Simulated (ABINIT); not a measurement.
# BeTe (F-43m): a self-consistent loop beyond G0W0, cycle by cycle

Aim: iterate the self-energy on BeTe (F-43m) and follow the gap from cycle to cycle.

Calculated with ABINIT 10.8.3; PBE and many-body steps on it, plane waves.

**What was measured.**

- Gap 2.7 eV: absolute (indirect, Gamma to X) gap; bulk crystal (quoted from earlier experiment) (quoted in “The band structure of BeTe - a combined experimental and theoretical study”, 1997, arxiv:cond-mat/9712266).

- Gap 2.8 eV: absolute (indirect, Gamma to X) gap, second literature value; film (quoted from earlier experiment) (quoted in “The band structure of BeTe - a combined experimental and theoretical study”, 1997, arxiv:cond-mat/9712266).

**1. Set-up**

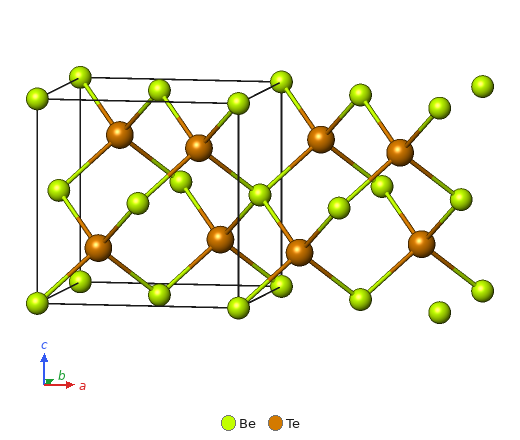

The starting structure, seen slightly off an axis (beryllium green, tellurium orange). 2×1×1 cells are drawn. This picture shows the conventional cell, with its axes. Bonds to atoms that aren't drawn are left out. Some periodic images of atoms are drawn too.

The cell and positions are those that the Materials Project relaxed with its own functionals (PBE, PBE+U or r2SCAN), kept fixed. Spin-orbit coupling is left out unless a step names it.

**2. Empty states on the mesh, 4×4×4 mesh, 140 bands**

This step: ABINIT 10.8.3; DFT, PBE, plane waves, norm-conserving pseudopotentials.

The sums over transitions need many empty states on a uniform mesh; this step solves for them.

File run.abi:

```
acell 3*1.0 Angstrom
rprim 
  -0.000000000000 2.831458787600 2.831458787600
  2.831458787600 0.000000000000 2.831458787600
  2.831458787600 2.831458787600 0.000000000000
ntypat 2
znucl 4 52
natom 2
typat 1 2
xred 
  0.000000000000 0.000000000000 0.000000000000
  0.750000000000 0.750000000000 0.750000000000
pp_dirpath "pseudos"
pseudos "Be.upf, Te.upf"
ecut 49
ngkpt 4 4 4
nshiftk 1
shiftk 0 0 0
kptopt 1
chksymbreak 0
irdden 1
istwfk *1
nband 140
prtvol 0
optdriver 6
gwr_task "HDIAGO"
paral_kgb 0
occopt 1
indata_prefix "in"
outdata_prefix "out"
tmpdata_prefix "tmp"
```

Launch:

```
$ OMP_NUM_THREADS=1 mpirun -n 8 abinit run.abi > log
```

Log:

```text
.Version 10.8.3 of ABINIT. v10.8.2 released Aug 2026.

 Symmetries : space group F-4 3 m (#216); Bravais cF (face-center cubic)
[... echo of the input left out ...]
== DATASET  1 ==================================================================
-   mpi_nproc: 8, omp_nthreads: 1 (-1 if OMP is not activated)

--- !DatasetInfo
iteration_state: {dtset: 1, }
dimensions: {natom: 2, nkpt: 8, mband: 140, nsppol: 1, nspinor: 1, nspden: 1, mpw: 5044, }
cutoff_energies: {ecut:  49.0, pawecutdg:  -1.0, }
[...]
Indirect band gap semiconductor
 Fundamental gap:     2.027 (eV)
   VBM:     5.603 (eV) at k: [ 0.0000E+00,  0.0000E+00,  0.0000E+00]
   CBM:     7.630 (eV) at k: [ 5.0000E-01,  5.0000E-01,  0.0000E+00]
 Direct gap:         3.644 (eV) at k: [ 0.0000E+00,  0.0000E+00,  0.0000E+00]

== END DATASET(S) ==============================================================
================================================================================

 -outvars: echo values of variables after computation  --------
           etotal      0.0000000000E+00
            nband         140
             nkpt           8
          spgroup         216
 [... the other variables as echoed above ...]

 Calculation completed.
```

Elapsed: 3.7 min, on 8 MPI ranks of Arm Neoverse N1, shared host; peak memory 11 GiB; 28 min of CPU time.

This step gave:

```
gap                                                           : 2.027 eV
k of the valence top                                          : 0, 0, 0
k of the conduction bottom                                    : 0.5, 0.5, 0
least direct gap                                              : 3.644 eV
k points computed                                             : 8
lowest point of the top converged band, above the valence top : 96.8185 eV
```

On this mesh the gap is 2.027 eV.

The density comes from a self-consistent run that is not shown.

**3. Screening, 4×4×4 mesh, 132 bands, screening to 163.3 eV**

The RPA dielectric matrix is built and inverted for each q.

This step: RPA screening on PBE, plane waves, norm-conserving pseudopotentials.

Edit run.abi of step 2 so:

```diff
@@ -20,10 +20,11 @@
 chksymbreak 0
-irdden 1
 istwfk *1
-nband 140
-prtvol 0
-optdriver 6
-gwr_task "HDIAGO"
-paral_kgb 0
 occopt 1
+irdwfk 1
+optdriver 3
+nband 132
+ecuteps 6
+inclvkb 2
+awtr 1
+symchi 1
 indata_prefix "in"
```

Log:

```text
.Version 10.8.3 of ABINIT. v10.8.2 released Aug 2026.

 Symmetries : space group F-4 3 m (#216); Bravais cF (face-center cubic)
[... echo of the input left out ...]
== DATASET  1 ==================================================================
-   mpi_nproc: 8, omp_nthreads: 1 (-1 if OMP is not activated)

--- !DatasetInfo
iteration_state: {dtset: 1, }
dimensions: {natom: 2, nkpt: 8, mband: 132, nsppol: 1, nspinor: 1, nspden: 1, mpw: 5044, }
cutoff_energies: {ecut:  49.0, pawecutdg:  -1.0, }
electrons: {nelect:   2.80000000E+01, charge:   0.00000000E+00, occopt:   1.00000000E+00, tsmear:   1.00000000E-02, }

 SCREENING: Calculation of the susceptibility and dielectric matrices

 Based on a program developped by R.W. Godby, V. Olevano, G. Onida, and L. Reining.
 Incorporated in ABINIT by V. Olevano, G.-M. Rignanese, and M. Torrent.
.Using double precision arithmetic ; gwpc =  8

[... cell and pseudopotentials left out ...]
--------------------------------------------------------------------------------

 ==== K-mesh for the wavefunctions ====
 Number of points in the irreducible wedge :     8
[... list of points left out ...]
 Together with 24 symmetry operations and time-reversal symmetry
 yields    64 points in the full Brillouin Zone.

 ==== Q-mesh for the screening function ====
 Number of points in the irreducible wedge :     8
[... list of points left out ...]
 Together with 24 symmetry operations and time-reversal symmetry
 yields    64 points in the full Brillouin Zone.

 setmesh: FFT mesh size selected  =    32x   32x   32
          total number of points  =        32768

 vcoul_init : cutoff-mode = AUXILIARY_FUNCTION
 q-points for optical limit:   1
     1)      0.000010    0.000020    0.000030

- screening: taking advantage of time-reversal symmetry
- Maximum band index for partially occupied states nbvw = 14
- Remaining bands to be divided among processors   nbcw = 118
- Number of bands treated by each node ~14

 Number of electrons calculated from density =   28.0000; Expected =   28.0000
 average of density, n =  0.091390
 r_s =    1.3772
 omega_plasma =   29.1612 [eV]

 calculating chi0 at frequencies [eV] :
  1    0.000000E+00    0.000000E+00
  2    0.000000E+00    2.916124E+01

--------------------------------------------------------------------------------
  q-point number  1        q = ( 0.000000, 0.000000, 0.000000) [r.l.u.]
--------------------------------------------------------------------------------
[... chi0 elements left out ...]
 For q-point:  0.000010 0.000020 0.000030
  dielectric constant =   8.9950
  dielectric constant without local fields =  10.3192

  Average fulfillment of the sum rule on Im[epsilon] for q-point    1 :     69.79  [%]
[... wings left out ...]
  q-point number  2        q = ( 0.250000, 0.000000, 0.000000) [r.l.u.]
--------------------------------------------------------------------------------
[... chi0 elements left out ...]
  Average fulfillment of the sum rule on Im[epsilon] for q-point    2 :     78.01  [%]

 [... 6 further q-points ...]
```

It took 83 s on 8 MPI ranks; peak memory 1.9 GiB.

Numbers from this step:

```yaml
eps_infinity_with_local_fields_on_this_mesh_along_the_program_s_q_direction: 8.995
the_same_without_local_fields: 10.32
plasma_frequency: 29.16 eV
plane_waves_in_the_screening_matrix: 181
```

Local fields lower ε∞ by 13 %. On a Γ-centred mesh this coarse the value itself is usually too large, while a short band sum pulls it down.

**4. G0W0**

The self-energy is evaluated for the states that the input lists, and the levels follow from it, in one-shot runs by the linearised quasiparticle equation.

This step: G0W0 on PBE, plane waves, norm-conserving pseudopotentials.

Edit run.abi of step 3 so:

```diff
@@ -23,8 +23,17 @@
 irdwfk 1
-optdriver 3
+optdriver 4
 nband 132
+gwcalctyp 0
+ecutsigx 49
+symsigma 1
+nkptgw 2
+kptgw 
+  0.0000000000 0.0000000000 0.0000000000
+  0.5000000000 0.5000000000 0.0000000000
+bdgw 
+  12 17
+  13 16
 ecuteps 6
-inclvkb 2
-awtr 1
-symchi 1
+irdscr 1
+ppmodel 1
 indata_prefix "in"
```

Log:

```text
.Version 10.8.3 of ABINIT. v10.8.2 released Aug 2026.

 Symmetries : space group F-4 3 m (#216); Bravais cF (face-center cubic)
[... echo of the input left out ...]
== DATASET  1 ==================================================================
-   mpi_nproc: 8, omp_nthreads: 1 (-1 if OMP is not activated)

--- !DatasetInfo
iteration_state: {dtset: 1, }
dimensions: {natom: 2, nkpt: 8, mband: 132, nsppol: 1, nspinor: 1, nspden: 1, mpw: 5044, }
cutoff_energies: {ecut:  49.0, pawecutdg:  -1.0, }
electrons: {nelect:   2.80000000E+01, charge:   0.00000000E+00, occopt:   1.00000000E+00, tsmear:   1.00000000E-02, }

 SIGMA: Calculation of the GW corrections

 Based on a program developped by R.W. Godby, V. Olevano, G. Onida, and L. Reining.
 Incorporated in ABINIT by V. Olevano, G.-M. Rignanese, and M. Torrent.
.Using double precision arithmetic ; gwpc =  8

[... cell and pseudopotentials left out ...]
--------------------------------------------------------------------------------

 ==== K-mesh for the wavefunctions ====
 Number of points in the irreducible wedge :     8
[... list of points left out ...]
 Together with 24 symmetry operations and time-reversal symmetry
 yields    64 points in the full Brillouin Zone.

 ==== Q-mesh for screening function ====
 Number of points in the irreducible wedge :     8
[... list of points left out ...]
 Together with 24 symmetry operations and time-reversal symmetry
 yields    64 points in the full Brillouin Zone.

 vcoul_init : cutoff-mode = AUXILIARY_FUNCTION
 q-points for optical limit:   1
     1)      0.000010    0.000020    0.000030
 setmesh: FFT mesh size selected  =    48x   48x   48
          total number of points  =       110592

 Number of electrons calculated from density =   28.0000; Expected =   28.0000
 average of density, n =  0.091390
 r_s =    1.3772
 omega_plasma =   29.1612 [eV]

 === KS Band Gaps ===
  >>>> For spin  1
   Minimum direct gap =   3.6438 [eV], located at k-point      :   0.0000  0.0000  0.0000
   Fundamental gap    =   2.0272 [eV], Top of valence bands at :   0.0000  0.0000  0.0000
                                       Bottom of conduction at :   0.5000  0.5000  0.0000
 SIGMA fundamental parameters:
 PLASMON POLE MODEL  1
 number of plane-waves for SigmaX                 5029
 number of plane-waves for SigmaC and W            181
 number of plane-waves for wavefunctions          5029
 number of bands                                   132
 number of independent spin polarizations            1
 number of spinorial components                      1
 number of k-points in IBZ                           8
 number of q-points in IBZ                           8
 number of symmetry operations                      24
 number of k-points in BZ                           64
 number of q-points in BZ                           64
 number of frequencies for dSigma/dE                 9
 frequency step for dSigma/dE [eV]                0.25
 number of omega for Sigma on real axis              0
 max omega for Sigma on real axis  [eV]           0.00
 zcut for avoiding poles [eV]                     0.10

 EPSILON^-1 parameters (SCR file):
 dimension of the eps^-1 matrix on file            181
 dimension of the eps^-1 matrix used               181
 number of plane-waves for wavefunctions          5029
 number of bands                                   132
 number of q-points in IBZ                           8
 number of frequencies                               2
 number of real frequencies                          1
 number of imag frequencies                          1

 matrix elements of self-energy operator (all in [eV])

 Perturbative Calculation

--- !SelfEnergy_ee
iteration_state: {dtset: 1, }
kpoint     : [   0.000,    0.000,    0.000, ]
spin       : 1
KS_gap     :    3.644
QP_gap     :    4.677
Delta_QP_KS:    1.033
data: !SigmaeeData |
     Band     E0 <VxcDFT>   SigX SigC(E0)      Z dSigC/dE  Sig(E)    E-E0       E
       12   5.603 -13.365 -15.205   0.930   0.804  -0.244 -14.097  -0.732   4.871
       13   5.603 -13.365 -15.205   0.930   0.804  -0.244 -14.097  -0.732   4.871
       14   5.603 -13.365 -15.205   0.930   0.804  -0.244 -14.097  -0.732   4.871
       15   9.247 -10.410  -5.838  -4.197   0.803  -0.245 -10.109   0.301   9.548
       16   9.247 -10.410  -5.838  -4.197   0.803  -0.245 -10.109   0.301   9.548
       17   9.247 -10.410  -5.838  -4.197   0.803  -0.245 -10.109   0.301   9.548

--- !SelfEnergy_ee
iteration_state: {dtset: 1, }
kpoint     : [   0.500,    0.500,    0.000, ]
spin       : 1
KS_gap     :    4.605
QP_gap     :    5.565
Delta_QP_KS:    0.960
data: !SigmaeeData |
     Band     E0 <VxcDFT>   SigX SigC(E0)      Z dSigC/dE  Sig(E)    E-E0       E
       13   3.025 -11.868 -14.670   1.648   0.791  -0.265 -12.780  -0.912   2.113
       14   3.025 -11.868 -14.670   1.648   0.791  -0.265 -12.780  -0.912   2.113
       15   7.630  -8.950  -5.056  -3.836   0.817  -0.224  -8.903   0.047   7.677
       16   8.313  -9.805  -5.781  -3.871   0.811  -0.232  -9.681   0.125   8.437

== END DATASET(S) ==============================================================
================================================================================

 -outvars: echo values of variables after computation  --------
           etotal      0.0000000000E+00
            nband         132
             nkpt           8
          spgroup         216
 [... the other variables as echoed above ...]

 Calculation completed.
```

The job ended after 12 s (8 MPI ranks; peak memory 1.5 GiB).

Numbers from this step:

* G0W0 gap on the points computed: 2.806 eV
* starting gap on the mesh: 2.027 eV
* k of the valence top: 0, 0, 0
* k of the conduction bottom: 0.5, 0.5, 0
* Z at the valence top: 0.804
* Z at the conduction bottom: 0.817
* least direct G0W0 gap on the computed points: 4.677 eV

The gap on the mesh goes from 2.03 eV to 2.81 eV, a correction of +0.78 eV.

**5. evGW0, cycle 1**

This step: evGW0 on PBE, plane waves, norm-conserving pseudopotentials.

Edit run.abi of step 4 so:

```diff
@@ -25,12 +25,24 @@
 nband 132
-gwcalctyp 0
+gwcalctyp 10
 ecutsigx 49
 symsigma 1
-nkptgw 2
+nkptgw 8
 kptgw 
   0.0000000000 0.0000000000 0.0000000000
+  0.2500000000 0.0000000000 0.0000000000
+  0.5000000000 0.0000000000 0.0000000000
+  0.2500000000 0.2500000000 0.0000000000
+  0.5000000000 0.2500000000 0.0000000000
+  -0.2500000000 0.2500000000 0.0000000000
   0.5000000000 0.5000000000 0.0000000000
+  -0.2500000000 0.5000000000 0.2500000000
 bdgw 
-  12 17
-  13 16
+  12 18
+  12 18
+  12 18
+  12 18
+  12 18
+  12 18
+  12 18
+  12 18
 ecuteps 6
```

Log:

```text
.Version 10.8.3 of ABINIT. v10.8.2 released Aug 2026.

 Symmetries : space group F-4 3 m (#216); Bravais cF (face-center cubic)
[... echo of the input left out ...]
== DATASET  1 ==================================================================
-   mpi_nproc: 8, omp_nthreads: 1 (-1 if OMP is not activated)

--- !DatasetInfo
iteration_state: {dtset: 1, }
dimensions: {natom: 2, nkpt: 8, mband: 132, nsppol: 1, nspinor: 1, nspden: 1, mpw: 5044, }
cutoff_energies: {ecut:  49.0, pawecutdg:  -1.0, }
electrons: {nelect:   2.80000000E+01, charge:   0.00000000E+00, occopt:   1.00000000E+00, tsmear:   1.00000000E-02, }

 SIGMA: Calculation of the GW corrections

 Based on a program developped by R.W. Godby, V. Olevano, G. Onida, and L. Reining.
 Incorporated in ABINIT by V. Olevano, G.-M. Rignanese, and M. Torrent.
.Using double precision arithmetic ; gwpc =  8

[... cell and pseudopotentials left out ...]
--------------------------------------------------------------------------------

 ==== K-mesh for the wavefunctions ====
 Number of points in the irreducible wedge :     8
[... list of points left out ...]
 Together with 24 symmetry operations and time-reversal symmetry
 yields    64 points in the full Brillouin Zone.

 ==== Q-mesh for screening function ====
 Number of points in the irreducible wedge :     8
[... list of points left out ...]
 Together with 24 symmetry operations and time-reversal symmetry
 yields    64 points in the full Brillouin Zone.

 vcoul_init : cutoff-mode = AUXILIARY_FUNCTION
 q-points for optical limit:   1
     1)      0.000010    0.000020    0.000030
 setmesh: FFT mesh size selected  =    48x   48x   48
          total number of points  =       110592

 Number of electrons calculated from density =   28.0000; Expected =   28.0000
[...]
spin       : 1
KS_gap     :    4.605
QP_gap     :    5.565
Delta_QP_KS:    0.960
data: !SigmaeeData |
     Band     E_DFT   <VxcDFT>   E(N-1)  <Hhartree>   SigX  SigC[E(N-1)]    Z     dSigC/dE  Sig[E(N)]  DeltaE  E(N)_pert E(N)_diago
[...]
--- !SelfEnergy_ee
iteration_state: {dtset: 1, }
kpoint     : [  -0.250,    0.500,    0.250, ]
spin       : 1
KS_gap     :    8.418
QP_gap     :    9.439
Delta_QP_KS:    1.021
data: !SigmaeeData |
     Band     E_DFT   <VxcDFT>   E(N-1)  <Hhartree>   SigX  SigC[E(N-1)]    Z     dSigC/dE  Sig[E(N)]  DeltaE  E(N)_pert E(N)_diago
[...]
17    11.199    -9.577    11.199    20.775    -4.731    -4.574     0.804    -0.243    -9.358     0.218    11.417    11.614
       18    11.748   -11.919    11.748    23.667    -6.644    -4.768     0.791    -0.264   -11.519     0.401    12.149    12.255

 New Fermi energy :        2.274912E-01 Ha ,    6.190351E+00 eV

 === QP Band Gaps ===
  >>>> For spin  1
   Minimum direct gap =   4.9292 [eV], located at k-point      :   0.0000  0.0000  0.0000
   Fundamental gap    =   2.9951 [eV], Top of valence bands at :   0.0000  0.0000  0.0000
                                       Bottom of conduction at :   0.5000  0.5000  0.0000

 writing QP data on file : out_QPS

 Convergence of QP corrections
 >>>>> For spin  1 <<<<<
.  kptgw no:  1; Maximum DeltaE = ( -11.592   0.000) for band index:  3
.  kptgw no:  2; Maximum DeltaE = ( -10.142  -0.000) for band index:  1
.  kptgw no:  3; Maximum DeltaE = (   0.301  -0.000) for band index:  1
[...]
.  kptgw no:  7; Maximum DeltaE = (   0.141   0.000) for band index:  1
.  kptgw no:  8; Maximum DeltaE = (   0.244  -0.000) for band index:  1

== END DATASET(S) ==============================================================
================================================================================

 -outvars: echo values of variables after computation  --------
           etotal      0.0000000000E+00
            nband         132
             nkpt           8
          spgroup         216
 [... the other variables as echoed above ...]

 Calculation completed.
```

Run time: 90 s. Hardware: 8 MPI ranks; peak memory 2.2 GiB.

Numbers from this step:

- quasiparticle gap on the mesh: 2.995 eV
- gap of the density functional on the mesh: 2.027 eV
- k of the valence top: 0, 0, 0
- k of the conduction bottom: 0.5, 0.5, 0
- Z at the valence top: 0.804
- Z at the conduction bottom: 0.817
- least direct quasiparticle gap on the computed points: 4.929 eV

Against G0W0 in ABINIT (4×4×4 mesh, 132 bands, screening to 163.3 eV, Godby-Needs plasmon pole), the gap moves by +0.189 eV. This first cycle still uses the starting levels; it takes the full correction, at all points of the mesh, and its linearised value is 2.806 eV.

**6. evGW0, cycle 2**

The corrected levels of the last cycle go back in.

Edit run.abi of step 5 so:

```diff
@@ -50,2 +50,3 @@
 ppmodel 1
+irdqps 1
 indata_prefix "in"
```

Log:

```text
.Version 10.8.3 of ABINIT. v10.8.2 released Aug 2026.

 Symmetries : space group F-4 3 m (#216); Bravais cF (face-center cubic)
[... echo of the input left out ...]
== DATASET  1 ==================================================================
-   mpi_nproc: 8, omp_nthreads: 1 (-1 if OMP is not activated)

--- !DatasetInfo
iteration_state: {dtset: 1, }
dimensions: {natom: 2, nkpt: 8, mband: 132, nsppol: 1, nspinor: 1, nspden: 1, mpw: 5044, }
cutoff_energies: {ecut:  49.0, pawecutdg:  -1.0, }
[...]
.  kptgw no:  6; Maximum DeltaE = (  -0.032  -0.000) for band index:  1
.  kptgw no:  7; Maximum DeltaE = (  -0.026   0.000) for band index:  1
.  kptgw no:  8; Maximum DeltaE = (  -0.040  -0.000) for band index:  1

== END DATASET(S) ==============================================================
================================================================================

 -outvars: echo values of variables after computation  --------
           etotal      0.0000000000E+00
            nband         132
             nkpt           8
          spgroup         216
 [... the other variables as echoed above ...]

 Calculation completed.
```

Run time: 95 s. Hardware: 8 MPI ranks; peak memory 2.2 GiB; 11 min of CPU time.

This step gave:

```yaml
quasiparticle_gap_on_the_mesh: 2.909 eV
gap_of_the_density_functional_on_the_mesh: 2.027 eV
k_of_the_valence_top: 0, 0, 0
k_of_the_conduction_bottom: 0.5, 0.5, 0
least_direct_quasiparticle_gap_on_the_computed_points: 4.794 eV
```

Against the cycle before, the gap moves by −0.086 eV.

(Part 1 of 2 ends here.)

[Paths, hosts, dates, memory and timing lines, banners, echoed tables and standing remarks are left out of the program output.]

[Logs are printed without paths, hosts, clocks, repeated set-up lines and the standing remarks that a program may print on its own settings, such as how far it seeks lower states.]

[Runs of the session that timed out or met a known fault of the program may be left out.]

[Hosts, paths, dates, database ids (printed as entryN), source tags and the programs' standing remarks are cut or masked in the printed files.]

[G0W0 gaps are taken among the corrected bands and points alone; a level outside them can change the order at an edge.]

[Where the unnamed code stands beside ABINIT at settings called matched, ABINIT's density can come from a denser mesh and the files from another edition; pairs whose starting gaps differed by over 0.03 eV were left out, so agreement reads better than it is.]
